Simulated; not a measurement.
# CH6BClGe: one molecule under many settings, part 2 of 2

Gaussian basis; the settings change from run to run.

### Step 7. PBEsol/cc-pVTZ

Set apart from the defaults: multiplicity 3, restricted open-shell orbitals, D4 dispersion, high accuracy.

File in.yaml:

```yaml
crystal:
  periodic: [false, false, false]
  atoms:
    - {symbol: B, position_ang: [-1.533398, 0.523298, -0.064925]}
    - {symbol: C, position_ang: [-0.455429, -0.469572, -0.518477]}
    - {symbol: Ge, position_ang: [1.209325, 0.030515, 0.410064]}
    - {symbol: Cl, position_ang: [2.705958, -1.377057, -0.255318]}
    - {symbol: H, position_ang: [-1.691111, 1.559288, -0.644839]}
    - {symbol: H, position_ang: [-2.182326, 0.311317, 0.919180]}
    - {symbol: H, position_ang: [-0.611329, -1.506324, -0.210963]}
    - {symbol: H, position_ang: [-0.179712, -0.415390, -1.574279]}
    - {symbol: H, position_ang: [1.107330, -0.129872, 1.931789]}
    - {symbol: H, position_ang: [1.713792, 1.422596, 0.010770]}
basis:
  gaussian: {orbitals: cc-pVTZ}
magnetization: {spin_polarized: false, initial_magnetization: 2}
hamiltonian: {xc: {name: PBEsol}, dispersion: d4}
accuracy: high
```

The run is started by

```sh
$ dft run in.yaml --threads 4 --pin off --events-out ev --progress --plain --max-ram 10444MiB
```

The program printed (excerpt; [...] marks lines left out):

```text
Functional definition: PBEsol
  name "PBEsol"
  cite "Perdew et al., Phys. Rev. Lett. 100, 136406 (2008) doi:10.1103/PhysRevLett.100.136406"
  cite "Perdew, Burke & Ernzerhof, Phys. Rev. Lett. 77, 3865 (1996) doi:10.1103/PhysRevLett.77.3865"
  parent pbesol
[...]
3797 factors; integrals over basis functions are off by at most 4.4e-9 eV
[...]
mean field -70765.46264839 eV, -2600.5827857749 hartree, gradient 6.1e-8 eV, S^2 2.000000; 18 other end points of the search recorded, 0 dependent functions left out
reference -70765.46265261 eV, -2600.5827859302 hartree; 34, 32 occupied and 187, 189 virtual orbitals, 3797 factors
Total energy: -70765.53330915 eV, -2600.5853825098 hartree
```

Run time: 82 s. Hardware: 4 threads, shared host; peak memory 1.5 GiB.

### Step 8. wB97X-V/6-31G*

Set apart from the defaults: coordinates scaled by 1.25.

File in.yaml:

```yaml
crystal:
  periodic: [false, false, false]
  atoms:
    - {symbol: B, position_ang: [-1.916748, 0.654123, -0.081156]}
    - {symbol: C, position_ang: [-0.569286, -0.586965, -0.648096]}
    - {symbol: Ge, position_ang: [1.511656, 0.038144, 0.512580]}
    - {symbol: Cl, position_ang: [3.382447, -1.721321, -0.319147]}
    - {symbol: H, position_ang: [-2.113889, 1.949110, -0.806048]}
    - {symbol: H, position_ang: [-2.727908, 0.389146, 1.148976]}
    - {symbol: H, position_ang: [-0.764161, -1.882905, -0.263704]}
    - {symbol: H, position_ang: [-0.224640, -0.519237, -1.967849]}
    - {symbol: H, position_ang: [1.384162, -0.162339, 2.414736]}
    - {symbol: H, position_ang: [2.142240, 1.778245, 0.013462]}
basis:
  gaussian: {orbitals: "6-31G*"}
hamiltonian: {xc: {name: wB97X-V}}
```

Same command.

The program printed (excerpt; [...] marks lines left out):

```text
Functional definition: wB97X-V
  name "wB97X-V"
  cite "Mardirossian & Head-Gordon, Phys. Chem. Chem. Phys. 16, 9904 (2014) doi:10.1039/C3CP54374A"
  cite "Becke, J. Chem. Phys. 107, 8554 (1997) doi:10.1063/1.475007"
  cite "Vydrov & Van Voorhis, J. Chem. Phys. 133, 244103 (2010) doi:10.1063/1.3521275"
[...]
      + integral(e_c_pw_opposite_spin*poly(b97_u_opposite, cos0, cos1)) + vv10(b, c)
949 factors; integrals over basis functions are off by at most 9.5e-4 eV
259 factors; integrals over basis functions are off by at most 6.5e-6 eV
[...]
mean field -70829.14732813 eV, -2602.9231545883 hartree, gradient 1.4e-5 eV, S^2 0.000000; 0 other end points of the search recorded, 0 dependent functions left out
reference -70829.14732617 eV, -2602.9231545163 hartree; 33, 33 occupied and 63, 63 virtual orbitals, 949 factors
Total energy: -70829.14732617 eV, -2602.9231545163 hartree
```

It took 7 s on 4 threads, shared host.

### Step 9. CAM-B3LYP/aug-pcseg-2

Set apart from the defaults: atoms shaken by 0.08 Å, finite nuclei.

File in.yaml:

```yaml
crystal:
  periodic: [false, false, false]
  atoms:
    - {symbol: B, position_ang: [-1.575128, 0.617427, -0.071684]}
    - {symbol: C, position_ang: [-0.357466, -0.332357, -0.646409]}
    - {symbol: Ge, position_ang: [1.233017, 0.157283, 0.528004]}
    - {symbol: Cl, position_ang: [2.769230, -1.411066, -0.284689]}
    - {symbol: H, position_ang: [-1.566230, 1.671202, -0.617194]}
    - {symbol: H, position_ang: [-2.081025, 0.407783, 0.880956]}
    - {symbol: H, position_ang: [-0.433439, -1.385210, -0.217343]}
    - {symbol: H, position_ang: [-0.161675, -0.327330, -1.562404]}
    - {symbol: H, position_ang: [1.087720, -0.182904, 1.681005]}
    - {symbol: H, position_ang: [1.689541, 1.438364, -0.083491]}
basis:
  gaussian: {orbitals: aug-pcseg-2, nuclear_model: gaussian}
hamiltonian: {xc: {name: CAM-B3LYP}}
output: {forces: true}
```

The command is unchanged.

The program printed (excerpt; [...] marks lines left out):

```text
Functional definition: CAM-B3LYP
  name "CAM-B3LYP"
  cite "Yanai, Tew & Handy, Chem. Phys. Lett. 393, 51 (2004) doi:10.1016/j.cplett.2004.06.011"
  cite "Iikura, Tsuneda, Yanai & Hirao, J. Chem. Phys. 115, 3540 (2001) doi:10.1063/1.1383587"
  cite "Becke, Phys. Rev. A 38, 3098 (1988) doi:10.1103/PhysRevA.38.3098"
  cite "Lee, Yang & Parr, Phys. Rev. B 37, 785 (1988) doi:10.1103/PhysRevB.37.785"
  cite "Vosko, Wilk & Nusair, Can. J. Phys. 58, 1200 (1980) doi:10.1139/p80-159"
[...]
  # Exact exchange under (alpha + beta erf(omega r))/r, Becke's under what is left of 1/r.
[...]
1566 factors; their error is unknown
696 factors; integrals over basis functions are off by at most 2.7e-5 eV
[...]
mean field -70854.76313954 eV, -2603.8645182946 hartree, gradient 1.2e-5 eV, S^2 0.000000; 0 other end points of the search recorded, 0 dependent functions left out
[...]
Atom 0 at    -1.575128     0.617427    -0.071684 Å, force     4.070081    -0.382584    -3.247863 eV/Å
Atom 1 at    -0.357466    -0.332357    -0.646409 Å, force    -3.398436    -0.720330    10.588990 eV/Å
Atom 2 at     1.233017     0.157283     0.528004 Å, force     1.319437     1.171169   -13.043293 eV/Å
Atom 3 at     2.769230    -1.411066    -0.284689 Å, force    -0.921170     1.135618     0.676780 eV/Å
Atom 4 at    -1.566230     1.671202    -0.617194 Å, force    -0.704014     0.174505    -0.001377 eV/Å
Atom 5 at    -2.081025     0.407783     0.880956 Å, force    -1.465129    -0.585766     2.183893 eV/Å
Atom 6 at    -0.433439    -1.385210    -0.217343 Å, force    -0.165820     1.019417    -0.962607 eV/Å
Atom 7 at    -0.161675    -0.327330    -1.562404 Å, force     1.946875     0.309090    -7.606921 eV/Å
Atom 8 at     1.087720    -0.182904     1.681005 Å, force    -1.222796    -2.743209    10.978496 eV/Å
Atom 9 at     1.689541     1.438364    -0.083491 Å, force     0.540973     0.622088     0.433901 eV/Å
Dipole moment:    -0.402383     0.360037     0.302449 e Å
```

It took 23 s on 4 threads, shared host; peak memory 1.8 GiB.

Largest force 13.162 eV/Å, dipole 2.97 D.

### Step 10. wB97X/def2-mTZVP

Options: charge -1, multiplicity 2, finite nuclei, relativity set to scalar.

File in.yaml:

```yaml
crystal:
  periodic: [false, false, false]
  atoms:
    - {symbol: B, position_ang: [-1.533398, 0.523298, -0.064925]}
    - {symbol: C, position_ang: [-0.455429, -0.469572, -0.518477]}
    - {symbol: Ge, position_ang: [1.209325, 0.030515, 0.410064]}
    - {symbol: Cl, position_ang: [2.705958, -1.377057, -0.255318]}
    - {symbol: H, position_ang: [-1.691111, 1.559288, -0.644839]}
    - {symbol: H, position_ang: [-2.182326, 0.311317, 0.919180]}
    - {symbol: H, position_ang: [-0.611329, -1.506324, -0.210963]}
    - {symbol: H, position_ang: [-0.179712, -0.415390, -1.574279]}
    - {symbol: H, position_ang: [1.107330, -0.129872, 1.931789]}
    - {symbol: H, position_ang: [1.713792, 1.422596, 0.010770]}
basis:
  gaussian: {orbitals: def2-mTZVP, nuclear_model: gaussian}
total_charge: -1
magnetization: {spin_polarized: true, initial_magnetization: 1}
hamiltonian: {xc: {name: wB97X}, pseudopotentials: {relativity: scalar}}
output: {forces: true}
```

Same command.

The program printed (excerpt; [...] marks lines left out):

```text
Functional definition: wB97X
  name "wB97X"
  cite "Chai & Head-Gordon, J. Chem. Phys. 128, 084106 (2008) doi:10.1063/1.2834918"
  cite "Becke, J. Chem. Phys. 107, 8554 (1997) doi:10.1063/1.475007"
[...]
  # The coefficients of nought are those of the uniform gas.
[...]
      + exact_x_lr(omega)
[...]
      + integral(e_c_pw_opposite_spin*poly(b97_u_opposite, 1, cos1, cos2, cos3, cos4))
1093 factors; integrals over basis functions are off by at most 1.1e-3 eV
323 factors; integrals over basis functions are off by at most 6.6e-6 eV
[...]
mean field -71355.44555729 eV, -2622.2642577724 hartree, gradient 2.3e-5 eV, S^2 0.756684; 0 other end points of the search recorded, 0 dependent functions left out
[...]
reference -71355.44552641 eV, -2622.2642566376 hartree; 34, 33 occupied and 80, 81 virtual orbitals, 1093 factors
Total energy: -71355.44552641 eV, -2622.2642566376 hartree
Relativity: scalar
Atom 0 at    -1.533398     0.523298    -0.064925 Å, force    -0.525937     0.718132     0.410628 eV/Å
Atom 1 at    -0.455429    -0.469572    -0.518477 Å, force     1.094237    -0.382135     0.041849 eV/Å
Atom 2 at     1.209325     0.030515     0.410064 Å, force    -2.127887     0.753310    -0.068251 eV/Å
Atom 3 at     2.705958    -1.377057    -0.255318 Å, force     1.674743    -1.141228    -0.392415 eV/Å
Atom 4 at    -1.691111     1.559288    -0.644839 Å, force    -0.057403     0.311504    -0.206368 eV/Å
Atom 5 at    -2.182326     0.311317     0.919180 Å, force    -0.217487    -0.091440     0.295674 eV/Å
Atom 6 at    -0.611329    -1.506324    -0.210963 Å, force    -0.039801    -0.127911    -0.228349 eV/Å
Atom 7 at    -0.179712    -0.415390    -1.574279 Å, force    -0.080849    -0.231213    -0.097229 eV/Å
Atom 8 at     1.107330    -0.129872     1.931789 Å, force     0.145483     0.109489     0.106719 eV/Å
Atom 9 at     1.713792     1.422596     0.010770 Å, force     0.134900     0.081490     0.137741 eV/Å
Dipole moment:     1.327602    -0.406383     0.095978 e Å
```

It took 12 s on 4 threads, shared host; peak memory 0.54 GiB.

Largest force 2.258 eV/Å, ⟨S²⟩ 0.757.

### Step 11. All runs side by side

```
                level  charge  multiplicity  geometry  functions  energy (eV)     time
 r2SCAN50/aug-cc-pVDZ       0             1   relaxed        163   -70848.749    7.5 s
    B3LYP5/def2-TZVPD       1             2    shaken        228   -70835.725     26 s
        HF/cc-pVTZ-DK       1             2   relaxed        221   -71396.632  2.4 min
       B2PLYP/pcseg-2      -1             2   relaxed        221   -71342.744     36 s
       RPBE/def2-TZVP      -1             2    shaken        183   -70849.172    6.5 s
       PBEsol/cc-pVTZ       0             3   relaxed        221   -70765.533     82 s
       wB97X-V/6-31G*       0             1    scaled         96   -70829.147      7 s
CAM-B3LYP/aug-pcseg-2       0             1    shaken        339   -70854.763     23 s
     wB97X/def2-mTZVP      -1             2   relaxed        114   -71355.446     12 s
```

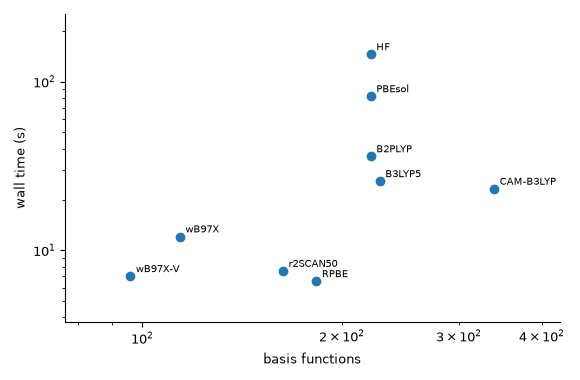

Wall time against the number of basis functions (shared host).

### Step 12. What came out

What follows sums up all 2 parts.

| quantity | value |
| --- | --- |
| runs | 9 |
| quickest | RPBE/def2-TZVP, 6.5 s |
| slowest | HF/cc-pVTZ-DK, 2.4 min |

In words: The runs differ in state or geometry as well as level, so their energies can't be set against each other. Run time spans a factor of 22, from RPBE/def2-TZVP to HF/cc-pVTZ-DK. The jobs differ in tasks and options as well as level. At the PBE0-D4/def2-TZVP geometry and in the same state, runs without warnings or point charges leave forces up to 0.32 eV/Å (r2SCAN50/aug-cc-pVDZ), against 13.2 eV/Å where the atoms were moved.
